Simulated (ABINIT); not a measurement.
# Au (Im-3m) in ABINIT: settings compared

Aim: see how the results for Au move with the level of theory and the settings. Levels: LDA, PBEsol, r2SCAN. Tasks: equation of state.

All numbers are computed with ABINIT 10.8.3 (patched build); they aren't measurements. Logs are shortened: lines on timing, memory, paths and dates and some standing lists are left out, and cuts for length are marked. The log counts tension as positive stress, the text compression.

## 1. The structure

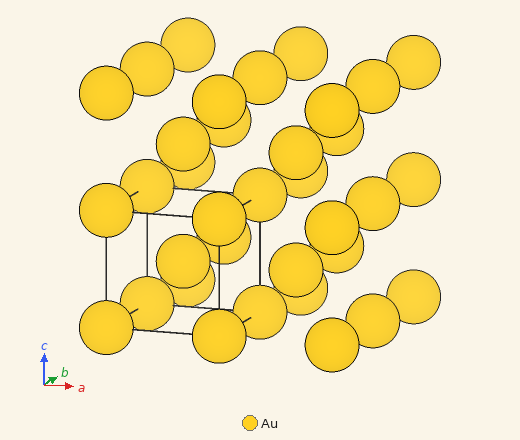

The structure, seen slightly off an axis (gold amber).

This isn't the form of Au at room conditions, which is fcc.

## 2. Equation of state, LDA

run.abi

```
# Datasets: one volume each
ndtset 7
getwfk -1
scalecart1 3*0.9795861087
scalecart2 3*0.9864848297
scalecart3 3*0.9932883884
scalecart4 3*1.0000000000
scalecart5 3*1.0066227096
scalecart6 3*1.0131594038
scalecart7 3*1.0196128224

# Pseudopotentials
pp_dirpath "./"
pseudos "Au.LDA_PW-JTH.xml"

# Structure
acell 3*1.0
rprim
    -3.1317845248     3.1317845248     3.1317845248
     3.1317845248    -3.1317845248     3.1317845248
     3.1317845248     3.1317845248    -3.1317845248
ntypat 1
znucl 79
natom 1
typat 1
xred
     0.0000000000     0.0000000000     0.0000000000

# Plane-wave basis
ecut 20.0
pawecutdg 40.0

# k points
kptopt 1
ngkpt 11 11 11
nshiftk 1
shiftk 0.0 0.0 0.0

# Exchange and correlation
ixc 7

# Bands and occupations
nband 10
occopt 3
tsmear 0.05 eV

# SCF cycle
nstep 100
tolvrs 1.0e-9

# Output
iomode 3
prtwf 1
prtden 0
prteig 0
prtebands 0
enunit 2
```

Potentials or basis: JTH PAW LDA v2.0.

Command:

```bash
$ abinit run.abi > log 2>&1
```

run.abo:

```text
.Version 10.8.3 of ABINIT
 DATASET    1 : space group Im -3 m (#229); Bravais cI (body-center cubic)
================================================================================
 Values of the parameters that define the memory need for DATASET  1.
     intxc =       0    ionmov =       0      iscf =      17    lmnmax =      18
     lnmax =       6     mgfft =      24  mpssoang =       3    mqgrid =    3001
     natom =       1  nloc_mem =       2    nspden =       1   nspinor =       1
    nsppol =       1      nsym =      48    n1xccc =       1    ntypat =       1
    occopt =       3   xclevel =       1
       mpw =         502          nfft =       13824          nkpt =          56
 PAW method is used; the additional fine FFT grid is defined by:
   mgfftf=        32    nfftf =     32768
================================================================================
================================================================================
[... 71 lines left out ...]
 DATASET    7 : space group Im -3 m (#229); Bravais cI (body-center cubic)
================================================================================
 Values of the parameters that define the memory need for DATASET  7.
     intxc =       0    ionmov =       0      iscf =      17    lmnmax =      18
     lnmax =       6     mgfft =      24  mpssoang =       3    mqgrid =    3001
     natom =       1  nloc_mem =       2    nspden =       1   nspinor =       1
    nsppol =       1      nsym =      48    n1xccc =       1    ntypat =       1
    occopt =       3   xclevel =       1
       mpw =         571          nfft =       13824          nkpt =          56
 PAW method is used; the additional fine FFT grid is defined by:
   mgfftf=        32    nfftf =     32768
================================================================================
================================================================================

--------------------------------------------------------------------------------
------------- Echo of variables that govern the present computation ------------
--------------------------------------------------------------------------------
 -outvars: echo values of preprocessed input variables --------
            acell      1.0000000000E+00  1.0000000000E+00  1.0000000000E+00 Bohr
              amu      1.96966540E+02
             ecut      2.00000000E+01 Hartree
           enunit           2
           getwfk          -1
                       outvar_i_n : Printing only first  50 k-points.
              ixc           7
           jdtset        1    2    3    4    5    6    7
                       outvar_i_n : Printing only first  50 k-points.
         kptrlatt       11    0    0      0   11    0      0    0   11
          kptrlen1     5.84504426E+01
          kptrlen2     5.88620790E+01
          kptrlen3     5.92680372E+01
          kptrlen4     5.96685091E+01
          kptrlen5     6.00636763E+01
          kptrlen6     6.04537111E+01
          kptrlen7     6.08387769E+01
            natom           1
            nband          10
           ndtset           7
            ngfft          24      24      24
          ngfftdg          32      32      32
             nkpt          56
            nstep         100
             nsym          48
           ntypat           1
                       prtocc : prtvol=0, do not print more k-points.
           occopt           3
        pawecutdg      4.00000000E+01 Hartree
           prtden           0
        prtebands           0
           prteig           0
            rprim1    -3.0678526159E+00  3.0678526159E+00  3.0678526159E+00
                       3.0678526159E+00 -3.0678526159E+00  3.0678526159E+00
                       3.0678526159E+00  3.0678526159E+00 -3.0678526159E+00
            rprim2    -3.0894579236E+00  3.0894579236E+00  3.0894579236E+00
                       3.0894579236E+00 -3.0894579236E+00  3.0894579236E+00
                       3.0894579236E+00  3.0894579236E+00 -3.0894579236E+00
            rprim3    -3.1107652035E+00  3.1107652035E+00  3.1107652035E+00
                       3.1107652035E+00 -3.1107652035E+00  3.1107652035E+00
                       3.1107652035E+00  3.1107652035E+00 -3.1107652035E+00
            rprim4    -3.1317845248E+00  3.1317845248E+00  3.1317845248E+00
                       3.1317845248E+00 -3.1317845248E+00  3.1317845248E+00
                       3.1317845248E+00  3.1317845248E+00 -3.1317845248E+00
            rprim5    -3.1525254242E+00  3.1525254242E+00  3.1525254242E+00
                       3.1525254242E+00 -3.1525254242E+00  3.1525254242E+00
                       3.1525254242E+00  3.1525254242E+00 -3.1525254242E+00
            rprim6    -3.1729969420E+00  3.1729969420E+00  3.1729969420E+00
                       3.1729969420E+00 -3.1729969420E+00  3.1729969420E+00
                       3.1729969420E+00  3.1729969420E+00 -3.1729969420E+00
            rprim7    -3.1932076585E+00  3.1932076585E+00  3.1932076585E+00
                       3.1932076585E+00 -3.1932076585E+00  3.1932076585E+00
                       3.1932076585E+00  3.1932076585E+00 -3.1932076585E+00
          spgroup         229
           tolvrs      1.00000000E-09
           tsmear      1.83746611E-03 Hartree
            typat      1
           useylm           1
                       outvars : Printing only first  50 k-points.
            znucl       79.00000

================================================================================

 chkinp: Checking input parameters for consistency, jdtset=   1.

 chkinp: Checking input parameters for consistency, jdtset=   2.
[... 35 lines left out ...]
 getcut: wavevector=  0.0000  0.0000  0.0000  ngfft=  24  24  24
         ecut(hartree)=     20.000   => boxcut(ratio)=   2.24355

 getcut : COMMENT -
  Note that boxcut > 2.2 ; recall that boxcut=Gcut(box)/Gcut(sphere) = 2
  is sufficient for exact treatment of convolution.
  Such a large boxcut is a waste : you could raise ecut
  e.g. ecut=   25.167612 Hartrees makes boxcut=2

 Fine grid specifications (used for densities):

 getcut: wavevector=  0.0000  0.0000  0.0000  ngfft=  32  32  32
         ecut(hartree)=     40.000   => boxcut(ratio)=   2.11731

--- Pseudopotential description ------------------------------------------------
- pspini: atom type   1  psp file is ./Au.LDA_PW-JTH.xml
 Pseudopotential format is: paw10
 basis_size (lnmax)=  6 (lmn_size= 18), orbitals=   0   0   1   1   2   2
 Spheres core radius: rc_sph= 2.50869560
 Shapefunction is SIN type: shapef(r)=[sin(pi*r/rshp)/(pi*r/rshp)]**2
 Radius for shape functions =  2.26305713
 Compensation charge density is not taken into account in XC energy/potential

   3.74278742E+02                                ecore*ucvol(ha*bohr**3)
--------------------------------------------------------------------------------

================================================================================

--- !BeginCycle
iteration_state: {dtset: 1, }
solver: {iscf: 17, nstep: 100, nline: 4, wfoptalg: 10, }
tolerances: {tolvrs: 1.00E-09, }
...
[... 184 lines left out ...]
 getcut: wavevector=  0.0000  0.0000  0.0000  ngfft=  24  24  24
         ecut(hartree)=     20.000   => boxcut(ratio)=   2.22786

 getcut : COMMENT -
  Note that boxcut > 2.2 ; recall that boxcut=Gcut(box)/Gcut(sphere) = 2
  is sufficient for exact treatment of convolution.
  Such a large boxcut is a waste : you could raise ecut
  e.g. ecut=   24.816836 Hartrees makes boxcut=2

 Fine grid specifications (used for densities):

 getcut: wavevector=  0.0000  0.0000  0.0000  ngfft=  32  32  32
         ecut(hartree)=     40.000   => boxcut(ratio)=   2.10250
--------------------------------------------------------------------------------
[... 178 lines left out ...]
 getcut: wavevector=  0.0000  0.0000  0.0000  ngfft=  24  24  24
         ecut(hartree)=     20.000   => boxcut(ratio)=   2.21260

 getcut : COMMENT -
  Note that boxcut > 2.2 ; recall that boxcut=Gcut(box)/Gcut(sphere) = 2
  is sufficient for exact treatment of convolution.
  Such a large boxcut is a waste : you could raise ecut
  e.g. ecut=   24.478033 Hartrees makes boxcut=2

 Fine grid specifications (used for densities):

 getcut: wavevector=  0.0000  0.0000  0.0000  ngfft=  32  32  32
         ecut(hartree)=     40.000   => boxcut(ratio)=   2.08810
--------------------------------------------------------------------------------
[... 883 lines left out ...]
-Cartesian components of stress tensor (GPa)         [Pressure= -1.8231E+01 GPa]
- sigma(1 1)=  1.82305996E+01  sigma(3 2)=  0.00000000E+00
- sigma(2 2)=  1.82305996E+01  sigma(3 1)=  0.00000000E+00
- sigma(3 3)=  1.82305996E+01  sigma(2 1)=  0.00000000E+00

== END DATASET(S) ==============================================================
================================================================================

 -outvars: echo values of variables after computation  --------
            acell      1.0000000000E+00  1.0000000000E+00  1.0000000000E+00 Bohr
           etotal1    -3.4324640165E+01
           etotal2    -3.4324123369E+01
           etotal3    -3.4323358939E+01
           etotal4    -3.4322379223E+01
           etotal5    -3.4321216455E+01
           etotal6    -3.4319898210E+01
           etotal7    -3.4318445741E+01
            fcart1    -0.0000000000E+00 -0.0000000000E+00 -0.0000000000E+00
            fcart2    -0.0000000000E+00 -0.0000000000E+00 -0.0000000000E+00
            fcart3    -0.0000000000E+00 -0.0000000000E+00 -0.0000000000E+00
            fcart4    -0.0000000000E+00 -0.0000000000E+00 -0.0000000000E+00
            fcart5    -0.0000000000E+00 -0.0000000000E+00 -0.0000000000E+00
            fcart6    -0.0000000000E+00 -0.0000000000E+00 -0.0000000000E+00
            fcart7    -0.0000000000E+00 -0.0000000000E+00 -0.0000000000E+00
            rprim1    -3.0678526159E+00  3.0678526159E+00  3.0678526159E+00
                       3.0678526159E+00 -3.0678526159E+00  3.0678526159E+00
                       3.0678526159E+00  3.0678526159E+00 -3.0678526159E+00
[... 17 lines left out ...]
                       3.1932076585E+00  3.1932076585E+00 -3.1932076585E+00
           strten1     1.6152775692E-04  1.6152775692E-04  1.6152775692E-04
                       0.0000000000E+00  0.0000000000E+00  0.0000000000E+00
           strten2     2.6937357347E-04  2.6937357347E-04  2.6937357347E-04
                       0.0000000000E+00  0.0000000000E+00  0.0000000000E+00
           strten3     3.6252564832E-04  3.6252564832E-04  3.6252564832E-04
                       0.0000000000E+00  0.0000000000E+00  0.0000000000E+00
           strten4     4.4320045494E-04  4.4320045494E-04  4.4320045494E-04
                       0.0000000000E+00  0.0000000000E+00  0.0000000000E+00
           strten5     5.1152188808E-04  5.1152188808E-04  5.1152188808E-04
                       0.0000000000E+00  0.0000000000E+00  0.0000000000E+00
           strten6     5.6988316268E-04  5.6988316268E-04  5.6988316268E-04
                       0.0000000000E+00  0.0000000000E+00  0.0000000000E+00
           strten7     6.1964548423E-04  6.1964548423E-04  6.1964548423E-04
                       0.0000000000E+00  0.0000000000E+00  0.0000000000E+00
 Calculation completed.
```

Wall time 75 s (1 thread of Arm Neoverse V1, shared host); peak memory 0.12 GiB.

Results:

```yaml
Equilibrium_volume: "16.68 Å³/atom (rough: see the caveat)"
Bulk_modulus: 189 GPa (rough)
```

Energy against volume, from the lowest point:
| volume (Å³/atom) | energy (meV/atom) |
| --- | --- |
| 17.115 | 0.00 |
| 17.479 | 14.06 |
| 17.843 | 34.86 |
| 18.207 | 61.52 |
| 18.571 | 93.16 |
| 18.935 | 129.04 |
| 19.299 | 168.56 |

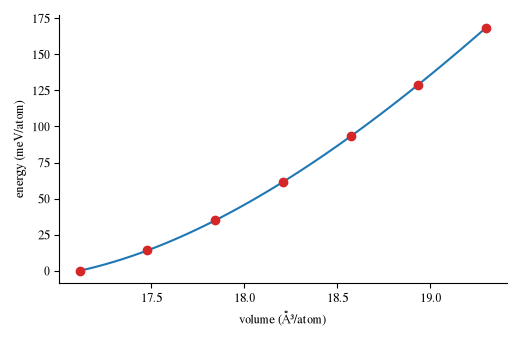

Energy against volume with the fitted curve.

Caveat: pressures at fixed basis lie under the slope of the energies; the fit and the pressures disagree, or the minimum lies at the end of the range. The run has no spin-orbit coupling, so splittings on Au are missing.

## 3. Equation of state, PBEsol

run.abi, as its differences from that of step 2:

```diff
@@ -13,3 +13,3 @@
 pp_dirpath "./"
-pseudos "Au.LDA_PW-JTH.xml"
+pseudos "Au.GGA_PBE-JTH.xml"
 
@@ -31,2 +31,3 @@
 pawecutdg 40.0
+pawxcdev 0
 
@@ -39,3 +40,3 @@
 # Exchange and correlation
-ixc 7
+ixc -116133
```

Potentials or basis: JTH PAW PBE v2.0.

Command:

```bash
$ abinit run.abi > log 2>&1
```

Wall time 91 s (1 thread of Arm Neoverse V1, shared host); peak memory 0.13 GiB.

The run converged. Its results:

```yaml
Equilibrium_volume: "17.16 Å³/atom (rough: see the caveat)"
Bulk_modulus: 170 GPa (rough)
```

Energy against volume, from the lowest point:
```
volume (Å³/atom)  energy (meV/atom)
          17.115               0.00
          17.479               2.87
          17.843              12.94
          18.207              29.28
          18.571              50.97
          18.935              77.26
          19.299             107.53
```

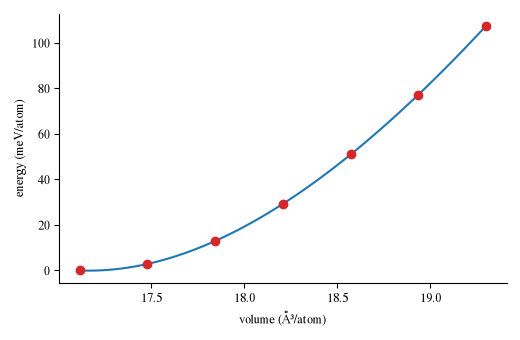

E(V) and its fit.

Caveat: pressures at fixed basis lie under the slope of the energies; the fit and the pressures disagree, or the minimum lies at the end of the range; the PAW data sets were made with another functional, which shifts forces and pressure a little.

## 4. Equation of state, r2SCAN

run.abi, as its differences from that of step 3:

```diff
@@ -29,5 +29,4 @@
 # Plane-wave basis
-ecut 20.0
-pawecutdg 40.0
-pawxcdev 0
+ecut 24.0
+pawecutdg 46.0
 
@@ -40,3 +39,5 @@
 # Exchange and correlation
-ixc -116133
+ixc -497498
+usekden 1
+pawxcdev 0
 
@@ -49,3 +50,3 @@
 nstep 100
-tolvrs 1.0e-9
+tolvrs 1.0e-7
```

Command:

```bash
$ abinit run.abi > log 2>&1
```

It took 8.3 min on 1 thread of Arm Neoverse V1, shared host; peak memory 0.15 GiB.

Results (log left out):

- Equilibrium volume: 17.73 Å³/atom
- Bulk modulus: 150 GPa
- Pressure derivative of the bulk modulus: 5.6

Energy against volume, from the lowest point:
```
volume (Å³/atom)  energy (meV/atom)
          17.115              10.59
          17.479               1.44
          17.843               0.00
          18.207               5.29
          18.571              16.44
          18.935              32.70
          19.299              53.40
```

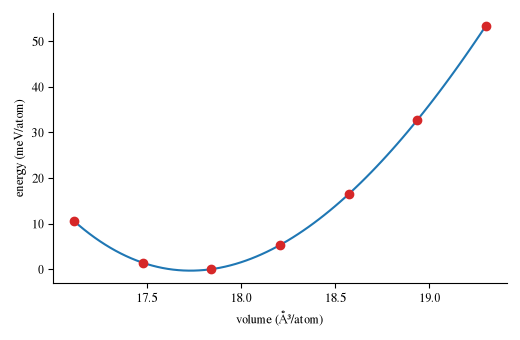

E(V) and its fit.

Caveat: pressures at fixed basis lie under the slope of the energies; the PAW data sets were made with another functional, which shifts forces and pressure a little. The run has no spin-orbit coupling, so splittings on Au are missing.
